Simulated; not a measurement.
**Al(NCMe)H3 (C₂H₆AlN): a spread of methods and bases**

Aim: run Al(NCMe)H3 (C₂H₆AlN) under a spread of inputs, and see what each costs and gives.

The runs use an electronic-structure code, Gaussian basis; the settings change from run to run.

## (1) The relaxed structure

An earlier r2SCAN-D4/def2-SVP relaxation fixed the geometry.

10 atoms, charge 0, spin multiplicity 1.

Atoms are counted from 1 here; the program's logs count them from 0.

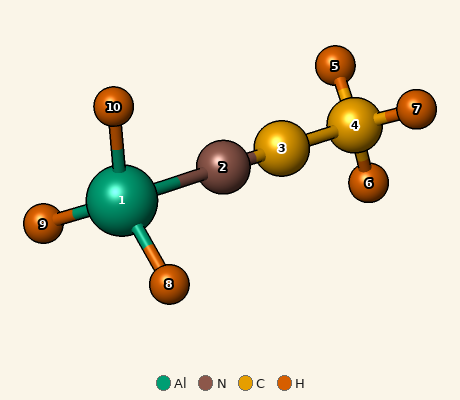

The structure; aluminium teal, nitrogen brown, carbon amber, hydrogen orange; atoms are numbered from 1 in the order of the file.

As a file:

```xyz
10
C2H6AlN
Al    0.0007    0.0066   -2.4020
N    -0.0085    0.0021   -0.3818
C    -0.0056   -0.0014    0.7756
C     0.0000   -0.0061    2.2201
H    -1.0327   -0.0412    2.5979
H     0.4897    0.9053    2.5945
H     0.5482   -0.8863    2.5881
H     1.5847    0.0079   -2.6526
H    -0.7890    1.3767   -2.6674
H    -0.7875   -1.3635   -2.6725
```

## (2) wB97X-V/def2-mTZVPP

Set apart from the defaults: charge +1, multiplicity 2, relativity set to none.

in.yaml

```yaml
crystal:
  periodic: [false, false, false]
  atoms:
    - {symbol: Al, position_ang: [0.000693, 0.006557, -2.401962]}
    - {symbol: N, position_ang: [-0.008499, 0.002130, -0.381813]}
    - {symbol: C, position_ang: [-0.005647, -0.001419, 0.775558]}
    - {symbol: C, position_ang: [0.000046, -0.006133, 2.220086]}
    - {symbol: H, position_ang: [-1.032663, -0.041193, 2.597950]}
    - {symbol: H, position_ang: [0.489688, 0.905252, 2.594464]}
    - {symbol: H, position_ang: [0.548179, -0.886272, 2.588137]}
    - {symbol: H, position_ang: [1.584741, 0.007857, -2.652591]}
    - {symbol: H, position_ang: [-0.789010, 1.376723, -2.667362]}
    - {symbol: H, position_ang: [-0.787525, -1.363501, -2.672458]}
basis:
  gaussian: {orbitals: def2-mTZVPP}
total_charge: 1
magnetization: {spin_polarized: true, initial_magnetization: 1}
hamiltonian: {xc: {name: wB97X-V}, pseudopotentials: {relativity: none}}
scf: {omitted_lower_state_checks: [starts]}
```

Command:

```
> dft run in.yaml --threads 4 --pin off --events-out ev --progress --plain --max-ram 3916MiB
```

The log of the run:

```text
Functional definition: wB97X-V
  name "wB97X-V"
  cite "Mardirossian & Head-Gordon, Phys. Chem. Chem. Phys. 16, 9904 (2014) doi:10.1039/C3CP54374A"
  cite "Becke, J. Chem. Phys. 107, 8554 (1997) doi:10.1063/1.475007"
  cite "Vydrov & Van Voorhis, J. Chem. Phys. 133, 244103 (2010) doi:10.1063/1.3521275"
  parameter omega = 0.3/bohr
  parameter cx = 0.167
  parameter cx1 = 0.603
  parameter cx2 = 1.194
  parameter css0 = 0.556
  parameter css1 = -0.257
  parameter cos0 = 1.219
  parameter cos1 = -1.850
  parameter b = 6.0
  parameter c = 0.01
  exchange = spin_sum(e_x_unif_sr(omega)*poly(b97_u_x, 1 - cx, cx1, cx2)) + cx*exact_x_sr(omega) + exact_x_lr(omega)
  correlation = spin_sum(e_c_pw_same_spin*poly(b97_u_same, css0, css1))
      + integral(e_c_pw_opposite_spin*poly(b97_u_opposite, cos0, cos1)) + vv10(b, c)
these checks for a lower state are left out or cut short: starts
1113 factors; their error is unknown
255 factors; integrals over basis functions are off by at most 2.0e-5 eV
mean field evaluation 1: about -10240.5121 eV, gradient 4.1e1 eV
mean field evaluation 2: about -10241.1937 eV, gradient 3.9e1 eV
mean field evaluation 4: about -10247.4440 eV, gradient 1.7e0 eV
mean field evaluation 8: about -10247.4746 eV, gradient 6.6e-2 eV
mean field evaluation 16: about -10247.4529 eV, gradient 2.3e0 eV
mean field -10247.51272947 eV, -376.5891467944 hartree, gradient 2.1e-6 eV, S^2 0.764549; 0 other end points of the search recorded, 0 dependent functions left out
reference -10247.51272762 eV, -376.5891467266 hartree; 19, 18 occupied and 95, 96 virtual orbitals, 1113 factors
Total energy: -10247.51272762 eV, -376.5891467266 hartree
Checks for a lower state left out: starts
```

It took 23 s on 4 threads of Arm Neoverse N1, shared host.

⟨S²⟩ 0.765.

## (3) rPW86-PBE/6-31++G**

in.yaml: that of step 2 with these lines changed.

```diff
@@ -14,6 +14,4 @@
 basis:
-  gaussian: {orbitals: def2-mTZVPP}
-total_charge: 1
-magnetization: {spin_polarized: true, initial_magnetization: 1}
-hamiltonian: {xc: {name: wB97X-V}, pseudopotentials: {relativity: none}}
+  gaussian: {orbitals: "6-31++G**"}
+hamiltonian: {xc: {name: rPW86-PBE}}
 scf: {omitted_lower_state_checks: [starts]}
```

Launched as before.

The log of the run:

```text
Functional definition: rPW86-PBE
  name "rPW86-PBE"
  cite "Murray, Lee & Langreth, J. Chem. Theory Comput. 5, 2754 (2009) doi:10.1021/ct900365q"
  cite "Perdew, Burke & Ernzerhof, Phys. Rev. Lett. 77, 3865 (1996) doi:10.1103/PhysRevLett.77.3865"
  parent pbe
  exchange = rpw86_x
  correlation = pbe_c
these checks for a lower state are left out or cut short: starts
1185 factors; their error is unknown
mean field evaluation 1: about -10263.4872 eV, gradient 6.6e1 eV
mean field evaluation 2: about -10248.0067 eV, gradient 1.0e2 eV
mean field evaluation 4: about -10273.6105 eV, gradient 6.3e0 eV
mean field evaluation 8: about -10273.7234 eV, gradient 1.9e-1 eV
mean field evaluation 16: about -10273.6526 eV, gradient 1.1e-4 eV
mean field -10273.65256776 eV, -377.5497681334 hartree, gradient 1.3e-5 eV, S^2 0.000000; 0 other end points of the search recorded, 0 dependent functions left out
reference -10273.65274716 eV, -377.5497747260 hartree; 19, 19 occupied and 97, 97 virtual orbitals, 1185 factors
Total energy: -10273.65274716 eV, -377.5497747260 hartree
Checks for a lower state left out: starts
```

Run time: 4.4 s. Hardware: 4 threads of Arm Neoverse N1, shared host.

## (4) PBE0/aug-cc-pVDZ

This run has charge -1, multiplicity 2, atoms shaken by 0.03 Å, a point charge of -1.00 e beside it, D4 dispersion.

in.yaml

```yaml
crystal:
  periodic: [false, false, false]
  atoms:
    - {symbol: Al, position_ang: [0.015789, 0.008357, -2.384274]}
    - {symbol: N, position_ang: [-0.005764, 0.008721, -0.352536]}
    - {symbol: C, position_ang: [-0.001977, -0.001136, 0.765818]}
    - {symbol: C, position_ang: [0.052753, -0.038201, 2.239381]}
    - {symbol: H, position_ang: [-1.033306, -0.051167, 2.587422]}
    - {symbol: H, position_ang: [0.474082, 0.878020, 2.551976]}
    - {symbol: H, position_ang: [0.534184, -0.887773, 2.603781]}
    - {symbol: H, position_ang: [1.570018, -0.007201, -2.692609]}
    - {symbol: H, position_ang: [-0.826887, 1.416160, -2.668189]}
    - {symbol: H, position_ang: [-0.779207, -1.344983, -2.639870]}
basis:
  gaussian: {orbitals: aug-cc-pVDZ, point_charges: [{charge: -1.00, position_ang: [5.435, 0.280, -0.528]}]}
total_charge: -1
magnetization: {spin_polarized: true, initial_magnetization: 1}
hamiltonian: {xc: {name: PBE0}, dispersion: d4}
scf: {omitted_lower_state_checks: [starts]}
output: {forces: true}
```

The command is unchanged.

The log of the run, shortened:

```text
Functional definition: PBE0
  name "PBE0"
  cite "Adamo & Barone, J. Chem. Phys. 110, 6158 (1999) doi:10.1063/1.478522"
  cite "Perdew, Burke & Ernzerhof, Phys. Rev. Lett. 77, 3865 (1996) doi:10.1103/PhysRevLett.77.3865"
  parent pbe
[...]
1481 factors; integrals over basis functions are off by at most 1.3e-3 eV
[...]
mean field -10248.64630424 eV, -376.6308048988 hartree, gradient 2.7e-5 eV, S^2 0.750050; 0 other end points of the search recorded, 0 dependent functions left out
[...]
reference -10248.64636604 eV, -376.6308071701 hartree; 20, 19 occupied and 130, 131 virtual orbitals, 1481 factors
Total energy: -10248.80536832 eV, -376.6366503959 hartree
Atom 0 at     0.015789     0.008357    -2.384274 Å, force    -0.251520     0.623944     0.268874 eV/Å
Atom 1 at    -0.005764     0.008721    -0.352536 Å, force    -0.172338     0.114748    -5.011988 eV/Å
Atom 2 at    -0.001977    -0.001136     0.765818 Å, force     0.502760    -0.422422     5.758684 eV/Å
Atom 3 at     0.052753    -0.038201     2.239381 Å, force    -3.302017     0.787108    -1.908880 eV/Å
Atom 4 at    -1.033306    -0.051167     2.587422 Å, force     1.010227    -0.030683    -0.101249 eV/Å
Atom 5 at     0.474082     0.878020     2.551976 Å, force     0.792295     1.230350     0.698484 eV/Å
Atom 6 at     0.534184    -0.887773     2.603781 Å, force     1.129461    -1.671713     0.610082 eV/Å
Atom 7 at     1.570018    -0.007201    -2.692609 Å, force     0.142168     0.038738    -0.165070 eV/Å
Atom 8 at    -0.826887     1.416160    -2.668189 Å, force     0.214134    -0.418480    -0.021434 eV/Å
Atom 9 at    -0.779207    -1.344983    -2.639870 Å, force    -0.240904    -0.261604    -0.171929 eV/Å
Dipole moment:     1.959181     0.062028    -1.503915 e Å
Checks for a lower state left out: starts
```

Run time: 8.5 s. Hardware: 4 threads of Arm Neoverse N1, shared host.

Largest force 5.796 eV/Å, ⟨S²⟩ 0.750.

## (5) r2SCAN0/6-31++G**

Options: multiplicity 3, a grid of angular degree 47, the search for lower states set to off.

in.yaml

```yaml
crystal:
  periodic: [false, false, false]
  atoms:
    - {symbol: Al, position_ang: [0.000693, 0.006557, -2.401962]}
    - {symbol: N, position_ang: [-0.008499, 0.002130, -0.381813]}
    - {symbol: C, position_ang: [-0.005647, -0.001419, 0.775558]}
    - {symbol: C, position_ang: [0.000046, -0.006133, 2.220086]}
    - {symbol: H, position_ang: [-1.032663, -0.041193, 2.597950]}
    - {symbol: H, position_ang: [0.489688, 0.905252, 2.594464]}
    - {symbol: H, position_ang: [0.548179, -0.886272, 2.588137]}
    - {symbol: H, position_ang: [1.584741, 0.007857, -2.652591]}
    - {symbol: H, position_ang: [-0.789010, 1.376723, -2.667362]}
    - {symbol: H, position_ang: [-0.787525, -1.363501, -2.672458]}
basis:
  gaussian: {orbitals: "6-31++G**", final_grid: {core_spheres: 20, valence_spheres: 16, degree: 47}}
magnetization: {spin_polarized: true, initial_magnetization: 2}
hamiltonian: {xc: {name: r2SCAN0}}
scf: {lower_state_search: off}
output: {forces: true}
```

Same command.

The log of the run, shortened:

```text
Functional definition: r2SCAN0
  name "r2SCAN0"
  cite "Bursch, Neugebauer, Ehlert & Grimme, J. Chem. Phys. 156, 134105 (2022) doi:10.1063/5.0086040"
  cite "Furness, Kaplan, Ning, Perdew & Sun, J. Phys. Chem. Lett. 11, 8208 (2020) doi:10.1021/acs.jpclett.0c02405"
  cite "Furness, Kaplan, Ning, Perdew & Sun, J. Phys. Chem. Lett. 11, 9248 (2020) doi:10.1021/acs.jpclett.0c03077"
  parent r2scan
[...]
1033 factors; integrals over basis functions are off by at most 1.4e-3 eV
[...]
mean field -10248.61974368 eV, -376.6298288162 hartree, gradient 2.3e-6 eV, S^2 2.021053; 0 other end points of the search recorded, 0 dependent functions left out
[...]
reference -10248.61979365 eV, -376.6298306528 hartree; 20, 18 occupied and 96, 98 virtual orbitals, 1033 factors
Total energy: -10248.61979365 eV, -376.6298306528 hartree
[...]
Atom 1 at    -0.008499     0.002130    -0.381813 Å, force    -0.093932     0.027639   -12.933159 eV/Å
Atom 2 at    -0.005647    -0.001419     0.775558 Å, force     0.613752     0.011299    11.133945 eV/Å
Atom 3 at     0.000046    -0.006133     2.220086 Å, force     0.008421    -0.000651    -0.907451 eV/Å
Atom 4 at    -1.032663    -0.041193     2.597950 Å, force    -0.080586    -0.007167     0.630009 eV/Å
Atom 5 at     0.489688     0.905252     2.594464 Å, force    -0.164423    -0.228999     0.001604 eV/Å
Atom 6 at     0.548179    -0.886272     2.588137 Å, force    -0.171276     0.200591     0.043600 eV/Å
Atom 7 at     1.584741     0.007857    -2.652591 Å, force     0.687028    -0.002740    -0.321639 eV/Å
Atom 8 at    -0.789010     1.376723    -2.667362 Å, force     0.368514     0.183557    -0.276899 eV/Å
Atom 9 at    -0.787525    -1.363501    -2.672458 Å, force     0.368461    -0.190043    -0.277710 eV/Å
Dipole moment:     0.217362    -0.000630     0.430531 e Å
Checks for a lower state left out: stability, starts, cluster_reference, orbital_swaps, neighbouring_geometries, increment
```

It took 21 s on 4 threads of Arm Neoverse N1, shared host.

Largest force 12.934 eV/Å, dipole 2.32 D, ⟨S²⟩ 2.021.

## (6) The runs in one table

| level | charge | multiplicity | geometry | functions | energy (eV) | time |
| --- | --- | --- | --- | --- | --- | --- |
| wB97X-V/def2-mTZVPP | 1 | 2 | relaxed | 114 | -10247.513 | 23 s |
| rPW86-PBE/6-31++G** | 0 | 1 | relaxed | 116 | -10273.653 | 4.4 s |
| PBE0/aug-cc-pVDZ | -1 | 2 | shaken, point charge | 150 | -10248.805 | 8.5 s |
| r2SCAN0/6-31++G** | 0 | 3 | relaxed | 116 | -10248.620 | 21 s |

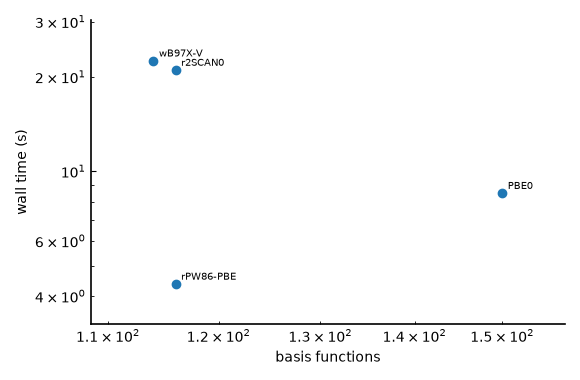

Wall time against the number of basis functions (shared host).

## (7) Outcome

```
quantity                       value
    runs                           4
quickest  rPW86-PBE/6-31++G**, 4.4 s
 slowest   wB97X-V/def2-mTZVPP, 23 s
```

**Reading.** The runs differ in state or geometry as well as level, so their energies can't be set against each other. wB97X-V/def2-mTZVPP took 5 times as long as rPW86-PBE/6-31++G**. The jobs differ in tasks and options as well as level.
